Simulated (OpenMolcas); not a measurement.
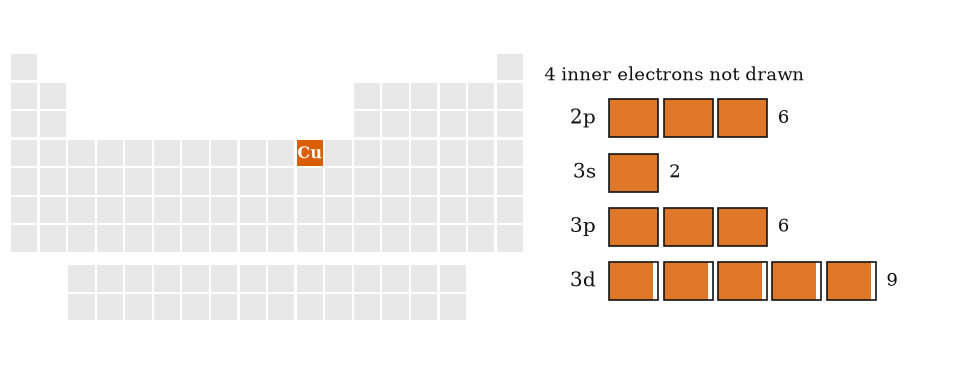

Fig. 1: Left, the place of copper in the periodic table; right, the outer shells of the leading configuration of the lowest level: a box for each of the 2l + 1 orbitals, shaded by the share of the shell that is filled, with the electron count at the right.

Multiconfigurational calculation, with input and output: Cu²⁺

System: Cu²⁺, among 5 point charges of −0.75 e at 2.01 Å, square pyramid (C4v), axial distortion 1.18, whose field is part of the energies.
Method: state-averaged SS-CASPT2, IPEA shift 0.25, imaginary shift 0.1 hartree, closed shells 3s 3p correlated, active space 9 electrons in the shell 3d, basis ANO-RCC-VDZP, DKH2 scalar Hamiltonian, spin-orbit coupling by RASSI with atomic mean-field integrals (OpenMolcas).

**Input file**
```
&GATEWAY
Coord
1

Cu 0.0 0.0 0.0
Basis=ANO-RCC-VDZP
Group=NoSym
NoMove
AngMom=0.0 0.0 0.0
AMFI
XField
5 Angstrom 0
2.010000 0.000000 0.000000 -0.750000
0.000000 2.010000 0.000000 -0.750000
-2.010000 0.000000 0.000000 -0.750000
0.000000 -2.010000 0.000000 -0.750000
0.000000 0.000000 2.371800 -0.750000
&SEWARD
&RASSCF
FileOrb=start.orb
Symmetry=1
Spin=2
nActEl=9 0 0
Inactive=9
Ras2=5
CIRoot=5 5 1
SDav=5
CIMx=300
Iter=120 100
PrWF=0.3
OrbListing=Nothing
MaxOrb=0
>>> COPY $Project.JobIph JOB001
&RASSI
NrOfJobIphs=1 5
1 2 3 4 5
IphNames
JOB001
EJob
SpinOrbit
DIPRint=1.0
SOCoupling=1000.0
Subsets=2
Property=9
'ANGMOM' 1 'ANGMOM' 2 'ANGMOM' 3 'MLTPL  1' 1 'MLTPL  1' 2 'MLTPL  1' 3
'AMFI' 1 'AMFI' 2 'AMFI' 3
SOProperty=3
'ANGMOM' 1 'ANGMOM' 2 'ANGMOM' 3
>>> COPY JOB001 $Project.JobIph
&CASPT2
Multistate=5 1 2 3 4 5
NoMult
Frozen=5
IPEA=0.25
Imaginary=0.1
MaxIter=60
WThr=0.0 0.3 0.05
PrWF=0.5
NoMix
```

The file start.orb holds starting orbitals from an earlier step. A driver script formed the levels outside the program, from RASSI's spin-orbit matrix and the CASPT2 energies (for multi-state variants, the effective Hamiltonian), averaged over the components of each term or state. The log and the time are those of the CASPT2 step.

Hardware: 1 CPU thread, shared host.

Run as:
```bash
OMP_NUM_THREADS=1 MOLCAS_MEM=1689 MOLCAS_PROJECT=a pymolcas a.inp > a.log  # once for each step of the input, in one work folder
```

**Log (extracts)**
```
--- CASPT2 ---
Orbital specifications:
      -----------------------

      Symmetry species                           1
                                                 a
      Frozen orbitals                            5
      Inactive orbitals                          4
      Active orbitals                            5
      Secondary orbitals                        20
      Deleted orbitals                           0
      Number of basis functions                 34
Type of calculation                        SS-CASPT2
      Fock operator                              state-specific
      IPEA shift                                 0.25
      Real shift                                 0.00
      Imaginary shift                            0.10
      The input orbitals will be transformed to quasi-canonical
Reference energy:       -1654.1332963251
      E2 (Non-variational):      -0.5258186892
      Shift correction:          -0.0001212188
      E2 (Variational):          -0.5259399080
      Total energy:           -1654.6592362331
      Residual norm:              0.0000005624
      Reference weight:           0.93199
      Contributions to the CASPT2 correlation energy
      Active & Virtual Only:         -0.3018233636
      One Inactive Excited:          -0.1746164827
      Two Inactive Excited:          -0.0493788429
Reference energy:       -1654.1273952271
      E2 (Non-variational):      -0.5247946796
      Shift correction:          -0.0001206479
      E2 (Variational):          -0.5249153275
      Total energy:           -1654.6523105547
      Residual norm:              0.0000007816
      Reference weight:           0.93219
      Contributions to the CASPT2 correlation energy
      Active & Virtual Only:         -0.3010824464
      One Inactive Excited:          -0.1743543020
      Two Inactive Excited:          -0.0493579312
::    CASPT2 Root  1     Total energy:  -1654.65923623
::    CASPT2 Root  2     Total energy:  -1654.65231055
::    CASPT2 Root  3     Total energy:  -1654.64254805
::    CASPT2 Root  4     Total energy:  -1654.64254805
::    CASPT2 Root  5     Total energy:  -1654.64154792
```

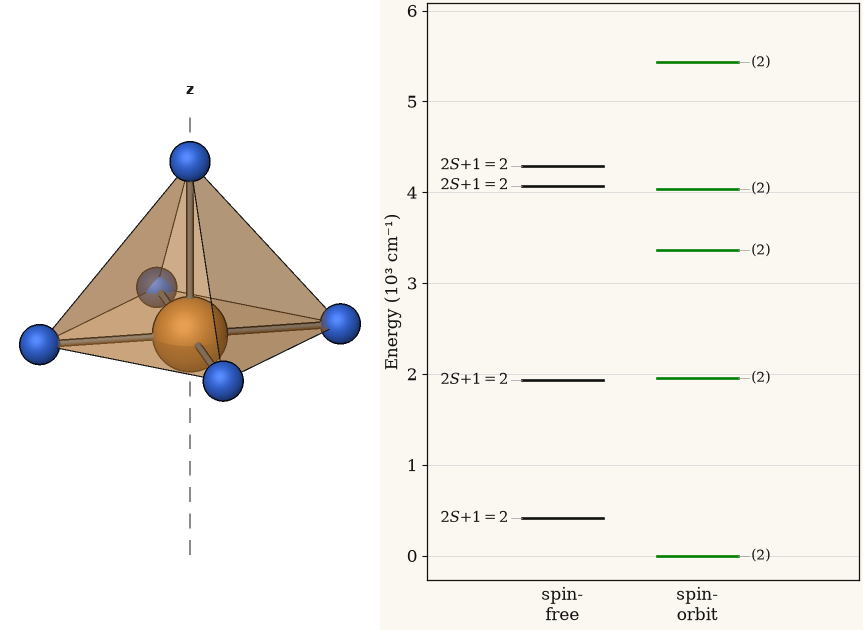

Fig. 2: Cu²⁺ (3d⁹) among 5 point charges of −0.75 e at 2.01 Å, arranged as: square pyramid (C4v), axial distortion 1.18, with its levels. Labels give the representation in O, Td, D4 or D3 as the site allows (double group for half-integer spin) where it could be assigned and, in brackets, the degeneracy; spin-free states, where drawn, share the zero of the spin-orbit levels. The ground level is a Kramers doublet, 100 % from states of spin multiplicity 2. Its principal g values are 1.74, 1.74 and 4.75, easy-axis. The next level lies at 1,960 cm⁻¹.

**Key numbers**

```
                                 quantity                value
                                  outcome            converged
      energy of the lowest spin-free term  −1654.65924 hartree
    energy of the lowest spin-orbit level  −1654.66111 hartree
                CASPT2 correlation energy      −0.5259 hartree
largest spread among components of a term             0.0 cm⁻¹
                  lowest reference weight                0.932
                                wall time               0.67 s
```

**Remarks**

To bear in mind: point charges lack covalency, field too small at true ligand charges.
